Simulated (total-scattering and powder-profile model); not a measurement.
# What X-rays and neutrons weigh differently in MgSe

MgSe, hexagonal, space group P6₃mc (No. 186), with a = 4.221 Å and c = 6.817 Å (computed by DFT). Both functions were computed from this structure, cut at Q = 24 Å⁻¹.

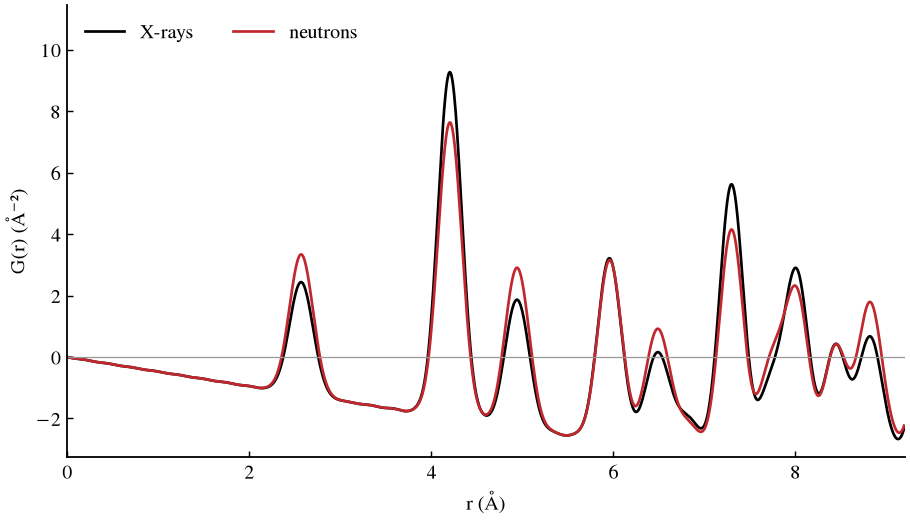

Every pair of atoms contributes at the same distance to both curves, but not with the same weight, since it counts by the product of what both atoms scatter. Se–Se pairs, nearest at 4.19 Å, have a weight of 2.19 with X-rays and 1.43 with neutrons (1 would be a pair of average scatterers). X-rays weigh atoms by their electrons (Se 34 and Mg 12), neutrons by nuclear scattering lengths (Se 8.0 fm and Mg 5.4 fm). This is not the usual form of MgSe, which has the space group Fm3̄m.
